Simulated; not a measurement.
# S_i (6-fold void) (+1) in a 72-atom cell of CdS (P6_3mc), part 2 of 2

Wanted: the geometry of S_i (6-fold void) at charge +1 in CdS (P6_3mc), and the states that it brings. We take a cell of 72 host atoms with 1 S put in.

Plane-wave PAW DFT, r2SCAN; relaxation and single points of a defect supercell at fixed charge in a uniform background.

So far: Starting point; Relaxing the atoms, r2SCAN.

## (2) Relaxing the atoms, r2SCAN (continued)

Level of this step: plane-wave PAW DFT, r2SCAN; relaxation of all atoms of a defect supercell at fixed charge in a uniform background; PAW set soft_1.

Step by step:

```
step  energy less that of the first step (eV)  largest force component (eV/Å)
   1                                   0.0000                          0.9064
   2                                  -0.7438                          0.2408
   3                                  -0.8606                          0.2797
   4                                  -1.0133                          0.7066
   5                                  -1.3473                          0.9308
   6                                  -1.6484                          0.4534
   7                                  -1.9503                          0.9207
   8                                  -2.2160                          0.9087
   9                                  -2.4110                          0.5786
  10                                  -2.5823                          0.3560
  11                                  -2.6429                          0.1054
  12                                  -2.6669                          0.0918
  13                                  -2.6764                          0.2211
  14                                  -2.6888                          0.0675
  15                                  -2.6916                          0.0209
  16                                  -2.6901                          0.0548
  17                                  -2.6923                          0.0073
```

Relaxation step 16 was tried and not accepted.

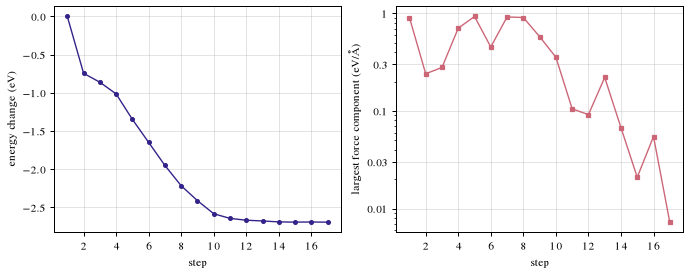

Energy and largest force along the relaxation.

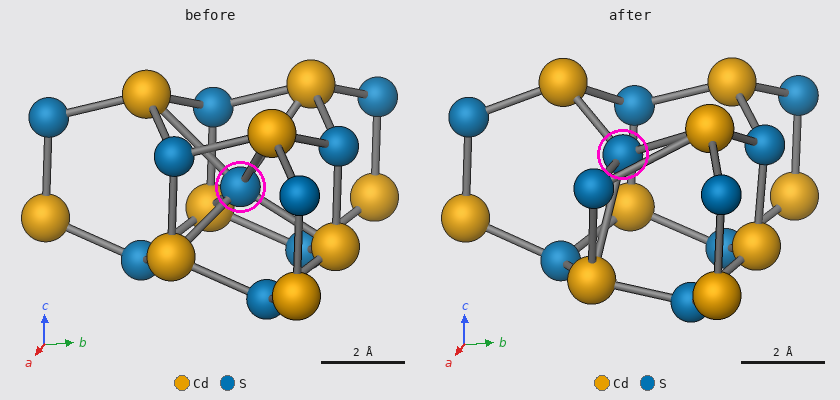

Before and after: the atoms that start within 5 Å of the centre. S73, which moves most, is ringed if it is among them.

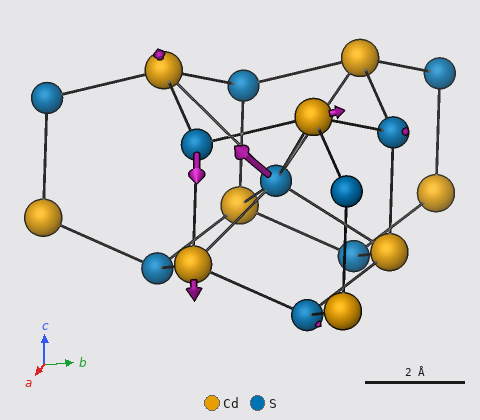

Displacements in the relaxation from the typed sites near the centre, scaled, the mean shift taken out; the longest in the cell stands for 1.66 Å.

The atoms that moved most (Å, from the sites as typed, ahead of the random displacement, the mean shift of all atoms taken out):

```
atom      dx      dy      dz  length
 S73   1.078  -0.710   1.047   1.662
 S60   0.973   0.240  -0.522   1.130
Cd58   0.027   0.049  -0.597   0.600
Cd65  -0.106   0.419   0.108   0.446
Cd33  -0.262  -0.141   0.181   0.348
Cd57   0.236  -0.164   0.157   0.327
 S68  -0.144   0.123  -0.021   0.190
 S71  -0.036   0.107  -0.094   0.147
```

The largest force component ends at 0.0073 eV/Å, within the tolerance of 0.02 eV/Å. The energy fell by 2.69 eV, counted from the randomly displaced start.

Neighbours of S73 at the end:

```
atom  distance (Å)
 S60         2.015
Cd33         2.590
Cd65         2.758
Cd58         3.128
 S36         3.279
 S68         3.466
 S39         3.793
Cd41         3.912
 S71         3.947
Cd34         3.964
```

Among the atoms that came to bonding distance: S60–S73 2.01 Å (from 2.72).

## (3) Single point on the relaxed structure

The relaxed structure is kept and the sampling changed to a 2×2×2 shifted mesh. This run also reports how far each state near the gap is spread, and the spin density at the nuclei.

The sampling is now a 2×2×2 shifted mesh.

The input, qp1_M1.point/input.yaml:

```yaml
crystal:
  checkpoint: "../qp1_M1.relax.run"
  host: checkpoint
total_charge: 1
basis:
  ecutwfc: 500
  xc_grid: 2
hamiltonian:
  xc: r2scan
  pseudopotentials: { kind: paw, paw: { folder: soft_1 } }
kpoints:
  mp_grid: { grid: [2, 2, 2], shift: [0.5, 0.5, 0.5] }
magnetization:
  spin_polarized: true
  initial_magnetization: 1
  spin_locking: { lock_magnetization: hard }
scf:
  occupations: { method: fermi_dirac, width: 0.01 }
  max_iter: 100
output:
  forces: true
  eigenvalues: true
  charged_corrections:
    epsilon: [6.29, 6.29, 6.38]
    static_epsilon: [9.82, 9.82, 10.49]
    defect_position: [0.666667, 0.666667, 0.09425]
  eigenstates: { localisation: true }
  populations: true
  efg: {}
checkpoint:
  read: "../qp1_M1.relax.run"
  write: "../qp1_M1.point.run"
  compress: false
  write_wavefunctions: false
  write_every: 100000
```

On the command line:

```
dft run input.yaml --threads 5 --pin off --max-ram 37683MiB --backend cuda --events-out ev --progress --plain --runs-dir out
```

Numbers of over 12 decimals in the logs are rounded to 6 here.

The program printed:

```text
[...]
crystal.checkpoint: the structure is that of <dir>, a `relax` run, at its step 17: its result, under r2scan at a charge of 1 e; 73 atoms read, 0 with a starting moment; crystal.structure_sha256 for this input is
Cd: output.efg is read without spin–orbit coupling, which moves field gradients at and beside such atoms by some per cent and up to a factor of two; PAW files take it under magnetization.noncollinear and magnetization.spin_orbit
[...]
concurrent solve slots: 4 of 5 are kept, ahead of what memory takes: no pass of the eigensolver takes more rounds on 4
[...]
GPU FFT provider: cuFFT
GPU libraries: cuBLAS 13.8.2, cuFFT 12.4.0, cuSOLVER 12.3.4
Crystal: 73 atoms, lattice volume = 1829.072 Å³
Basis set: ecut = 500 eV, 46549 PW (Γ), exchange–correlation on 192×192×200 points (8 copies of the dense FFT grid, shifted against one another)
Bands: 566, of which v1, the nominal top of the filled ones, is band 471 counted from 1 (470 counted from 0)
Symmetry: 1 space group operations
[...]
k-points: 4 of 8 (time reversal used)
[...]
Stability of the state it starts from, as read at its close in the collinear treatment: not read, because the mixer in use, unlike msr1, does not test its closes by its own steps (another_mixer); its run was given moments
Starting moments: Σ|m| = 1 μB on 73 of 73 sites; this step starts from the density that it was given
[...]
GPU buffer pool allocated for 921600 grid points (all kernels)
[...]
SCF iter  12: F=-331235.483995 eV  HF=-331235.483995 eV  |F-HF|=3.37e-8  |Δ(HF+E_count)|=   5.75e-8  Δρ=3.75e-7 (↑3.14e-7 ↓3.75e-7)  dr2=6.97e-9  dr2_τ=5.10e-11  dr2_m=5.89e-10  M=1.000 μB ∫|m|=1.166 μB  ethr=2.97e-12  ⟨swp⟩=5.0  Hψ=13327  notcnv=0
SCF 1 converged in 12 iterations: F = -331235.483995 eV  dr2 = 6.97e-9
[...]
this state was not tested for a lower state beside it, because the mixer in use, unlike msr1, does not test its closes by its own steps (another_mixer; see scf.mixing.algorithm and scf.lower_state_search)
SCF converged after 12 iterations
Magnetization: 1.0000 μB (471.0000 up, 470.0000 down)
Absolute magnetization: 1.1660 μB (∫|ρ↑−ρ↓|, with the PAW one-centre terms)
[...]
Per-site moments (μB) at R_I (Å): [(0.000913801, 1.045986), (1.779400825181613e-5, 1.044556), (0.000355889, 1.044899), [... 70 left out ...]
Free energy (F): -331235.483995 eV
[...]
Internal energy: -331235.483995 eV  (E = F + TS)
E sigma→0 (E₀):  -331235.483995 eV
Fermi energy:    6.651996 (↑ 7.510785, ↓ 6.651466) eV
[...]
--- Forces (eV/Å), atoms counted from 1 ---
  atom   1  Cd    -0.00678428     0.00225135     0.00680687
  atom   2  Cd     0.01895792    -0.01268166     0.01425306
  [... 31 atoms left out ...]
  atom  34  Cd     0.01062030    -0.01005072     0.01632785
  [... 1 atom left out ...]
  atom  36  S      0.01136925    -0.00574145    -0.02279011
  [... 2 atoms left out ...]
  atom  39  S     -0.00542736     0.01897487    -0.00912633
  [... 1 atom left out ...]
  atom  41  Cd    -0.02075279     0.01067843     0.01705388
  [... 5 atoms left out ...]
  atom  47  S     -0.00940708     0.00979063    -0.01291542
  [... 10 atoms left out ...]
  atom  58  Cd     0.01460872    -0.00623941     0.00410555
  [... 7 atoms left out ...]
  atom  66  Cd     0.01648600    -0.01179620     0.01510520
  [... 1 atom left out ...]
  atom  68  S      0.01765648    -0.00645923    -0.01412679
  [... 2 atoms left out ...]
  atom  71  S     -0.02880507    -0.00641785    -0.01559639
  [... 1 atom left out ...]
  atom  73  S      0.02940071    -0.02501428    -0.01987699
  max |Σ_I F_I| component: 1.64e-2 eV/Å
--- PAW observables at the nuclei: V_zz in 10²¹ V/m², potentials from the cell's mean, atoms counted from 1 ---
  [... 66 lines on atoms farther from the defect left out ...]
  atom  34  Cd V_zz =    -1.116938   η = 0.4722   by run symmetry: allowed
            electrostatic potential = -7704.257170 V   contact ρ = 1092706.180275 e/Å³   contact ρ_s (e/Å³): all electrons -0.003440, valence -0.003173
  [... 2 lines on atoms farther from the defect left out ...]
  atom  36  S  V_zz =    -1.524931   η = 0.9620   by run symmetry: allowed
[...]
atom  39  S  V_zz =    +2.406314   η = 0.3963   by run symmetry: allowed
[...]
atom  41  Cd V_zz =    +1.371288   η = 0.5920   by run symmetry: allowed
[...]
atom  47  S  V_zz =    -0.226572   η = 0.5081   by run symmetry: allowed
[...]
atom  58  Cd V_zz =   +19.465383   η = 0.0828   by run symmetry: allowed
[...]
atom  66  Cd V_zz =    -1.977921   η = 0.8888   by run symmetry: allowed
[...]
atom  68  S  V_zz =    +2.091865   η = 0.3750   by run symmetry: allowed
[...]
atom  71  S  V_zz =    +2.480967   η = 0.6035   by run symmetry: allowed
[...]
atom  73  S  V_zz =   -19.443157   η = 0.8650   by run symmetry: allowed
[...]
F Makov-Payne    = n/a  (the rows are of the electrons' constant alone; dft place-levels tells what screens the charge)
[...]
--- Band table (eV; the first three rows and the last of 8) ---
[...]
[... further k-points left out ...]
--- Löwdin populations: 73 sites ---
  site symbol       q [e]    m [muB]
     0     Cd     18.7025     0.0008
     1     Cd     18.6960    -0.0000
  [... 31 atoms left out ...]
    33     Cd     18.6934    -0.0002
  [... 1 atom left out ...]
    35      S      7.0960     0.0122
  [... 2 atoms left out ...]
    38      S      7.0922     0.0051
  [... 1 atom left out ...]
    40     Cd     18.6956    -0.0004
  [... 5 atoms left out ...]
    46      S      7.1062    -0.0001
  [... 10 atoms left out ...]
    57     Cd     18.7052    -0.0002
  [... 7 atoms left out ...]
    65     Cd     18.6921    -0.0002
  [... 1 atom left out ...]
    67      S      7.0743     0.0479
  [... 2 atoms left out ...]
    70      S      7.0958    -0.0008
  [... 1 atom left out ...]
    72      S      6.3492     0.3752
  spilling = 0.007045 (of n_electrons = 941.000000)
```

Elapsed: 44 s, on 1 × NVIDIA H100 80GB HBM3 with 5 threads of AMD EPYC 7R13 (Zen 3), shared host; peak memory 6 GiB; 3.1 min of CPU time.

In the SCF lines HF is the Harris–Foulkes energy and dr2 the Hartree energy of the density residual, in eV; the loop may stop once dr2 is under the threshold and the program's other checks hold. Hψ counts applications of the Hamiltonian.

Under r2SCAN at a 2×2×2 shifted mesh the largest force component on this structure is 0.03 eV/Å.

From eigenstates.tsv, first k-point; energies on the run's zero. The participation number counts the atoms that a state is spread over, of 73; bands count from 0.

```
spin  band  energy (eV)  occupation  participation  largest share on  share
down   464        6.009        1.00           42.6               S15   0.05
down   465        6.032        1.00           48.1               S56   0.04
down   466        6.043        1.00           38.5               S15   0.05
down   467        6.183        1.00           47.0                S7   0.03
down   468        6.209        1.00           46.2                S8   0.04
down   469        6.358        1.00            7.3               S73   0.25
down   470        6.963        0.00            3.9               S60   0.39
down   471        9.131        0.00           71.1              Cd62   0.02
down   472        9.652        0.00           58.2              Cd33   0.04
down   473        9.700        0.00           64.1              Cd57   0.03
down   474        9.957        0.00           66.7              Cd58   0.03
  up   465        6.008        1.00           45.6               S40   0.05
  up   466        6.030        1.00           46.4               S56   0.04
  up   467        6.105        1.00           22.0               S73   0.13
  up   468        6.178        1.00           40.5               S60   0.07
  up   469        6.190        1.00           44.2               S73   0.05
  up   470        6.280        1.00           18.7               S60   0.14
  up   471        9.123        0.00           71.1              Cd62   0.02
  up   472        9.632        0.00           56.1              Cd33   0.04
  up   473        9.686        0.00           66.5              Cd57   0.04
  up   474        9.946        0.00           65.1              Cd58   0.03
  up   475       10.104        0.00           11.4               S60   0.21
```

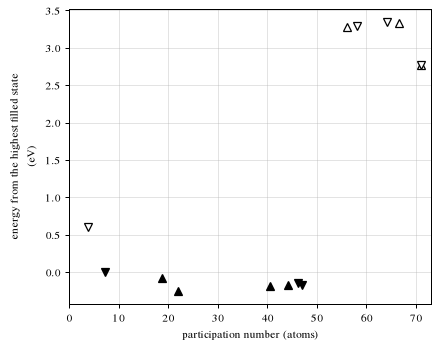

States next to the filling edge at the first k-point: energy against spread. Filled marks are occupied, open marks empty; triangles up and down are the spins.

Under r2SCAN at the first k-point of a 2×2×2 shifted mesh, the highest filled state is spin down, spread over 7 of 73 atoms, and the lowest empty one, 0.61 eV above it, is spin down, spread over 4 of 73 atoms.

Löwdin populations of the atoms near the centre, and their excess over far atoms of the same element, which can also hold differences between inequivalent host sites (the log counts sites from 0):

```
atom  distance from the centre (Å)  electrons  excess
 S73                          1.66      6.349  -0.757
Cd34                          2.73     18.693  -0.003
Cd66                          2.74     18.692  -0.005
 S36                          2.77      7.096  -0.010
 S68                          2.82      7.074  -0.032
Cd58                          3.05     18.705   0.008
 S47                          3.22      7.106   0.000
 S39                          3.24      7.092  -0.014
```

The largest moments in the atoms' spheres: S60 0.22, S73 0.18, S63 0.04, S68 0.04, S20 0.01, S52 0.01 μB.

Isotropic hyperfine couplings from the contact spin densities (Fermi contact term with core polarisation, no dipolar part), the largest:

```
atom  isotope  distance from the centre (Å)  contact spin density (e/Å³)  A (MHz)
Cd65    111Cd                          3.38                       -0.482     68.0
Cd58    111Cd                          3.05                       -0.389     54.9
Cd57    111Cd                          5.58                       -0.356     50.2
Cd33    111Cd                          3.43                       -0.319     45.1
 S60      33S                          3.29                        0.639     32.5
 S73      33S                          1.66                        0.495     25.2
 S63      33S                          5.37                        0.204     10.4
Cd50    111Cd                          6.49                      -0.0729     10.3
 S68      33S                          2.82                        0.180      9.2
Cd66    111Cd                          2.74                      -0.0627      8.8
```

From the caveats of place-levels on the r2SCAN run of this state at a 2×2×2 shifted mesh, each cut to its opening words:

- charge +1 (1 μB): flagged: stability check not made

## (4) Outcome

```yaml
charge: +1
total_moment: 1.00 μB, locked in the input
energy_gained_in_the_first_finished_relaxation_of_this_state_as_set_up: 2.69 eV, from the start as set up
largest_displacement_from_the_places_given_at_the_start: 1.66 Å
neighbours_of_s73: S 2.01, Cd 2.59, Cd 2.76, Cd 3.13, S 3.28, S 3.47 Å
correction_by_place_levels_image_charge_and_alignment_r2scan: 0.30 eV
highest_filled_state_at_the_first_k_point: spin down, spread over 7 of 73 atoms
lowest_empty_state_at_the_first_k_point: 0.61 eV above it, spin down, spread over 4 of 73 atoms
largest_contact_hyperfine_coupling: 68 MHz (111Cd, Cd65)
```

**Reading.** At charge +1 the cell relaxes by 2.69 eV from its start (a figure that depends in part on that start) in its first finished relaxation; after the last one (r2SCAN) atoms stand up to 1.66 Å from the places given at the start; at the first k-point the highest filled state is spread over 7 of 73 atoms and the lowest empty one lies 0.61 eV above it. place-levels (r2SCAN) holds charge +1 at 1 μB, and puts (+1/0) at 0.29 eV above the valence top, with a gap of 1.63 eV. The energy fell by 2.692 eV from the randomly displaced start; against the sites as typed, S73 ends farthest off, by 1.66 Å, once the mean shift is taken out. S73 ends 1.66 Å from where it was put, so the defect's name tells the start alone. Against a neutral run at the same places, place-levels reads the difference in charge as narrow (0.00 Å where it is widest against the cell, wide from 1.87 Å); the carrier so read can be that of either run. Keep in mind: r2SCAN makes the gap too small and tends to spread out bound carriers; spin–orbit coupling, which can matter with heavy atoms, is left out.

[Logs are printed without paths, hosts, clocks, repeated set-up lines and the standing remarks that a program may print on its own settings, such as how far it seeks lower states.]

[Hosts, paths, dates, database ids (printed as entryN), source tags and the programs' standing remarks are cut or masked in the printed files.]

[A defect's name tells the site on which it was built; relaxed atoms can leave that site.]

[For some hosts the program warned that the k-mesh of the response run may be too coarse for force constants and the static dielectric constant; such warnings are not shown here.]
